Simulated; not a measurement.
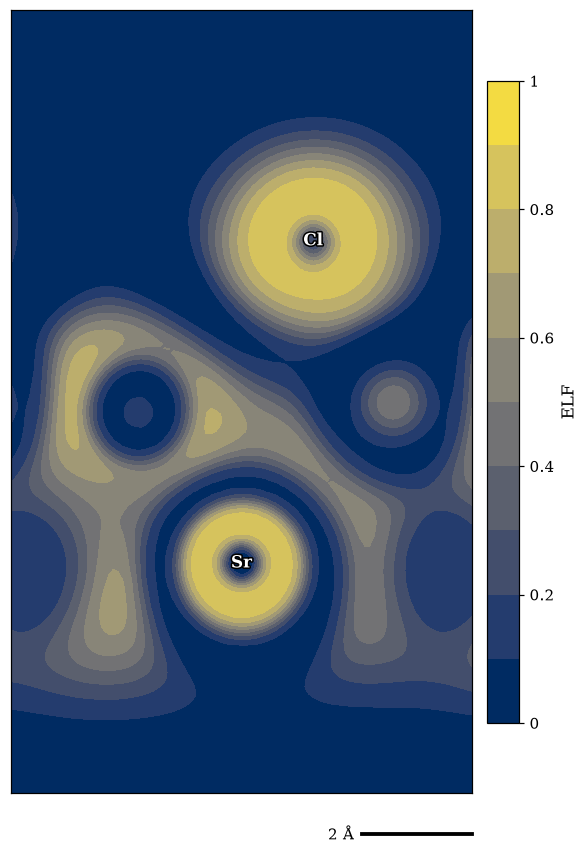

Sr₄Mg₂Cl (slab). Electron localisation function on the (11̄0) plane of the calculation cell, a cut from vacuum to vacuum.

Not relaxed (largest force 1.7 eV/Å); computed without spin polarisation.

Computed with DFT PBE+D3(BJ), scalar-relativistic, plane waves, PAW.

Core electrons are frozen (PAW), and the valence fields are smoothed inside the atomic spheres.

```
CELL_PARAMETERS angstrom
5.85274 0.00000 0.00000
-2.92637 7.12610 0.00000
0.00000 0.00000 19.87684
ATOMIC_POSITIONS crystal
Sr 0.64331 0.28649 0.20124
Sr 0.35682 0.71351 0.20124
Mg 0.00007 0.00000 0.20124
Sr 0.14517 0.29035 0.34597
Sr 0.85497 0.70965 0.34597
Mg 0.50008 0.00000 0.33908
Cl 0.81183 0.45702 0.49690
```

> Interpret the plot.

The section cuts through Sr and Cl sites. Atoms just off the plane (Mg, 0.8 Å away) can leave unmarked features too. The features right at Sr lie inside the PAW spheres, where the map follows smoothed inner orbitals and isn't to be read closely.

Time and hardware: the PBE+D3(BJ) single point behind this (7 atoms in its input) took 33 s (wall time) on one thread of Intel Xeon Platinum 8488C (Sapphire Rapids), with a peak memory of 0.87 GiB. The host was shared with other jobs. The program was a development build.
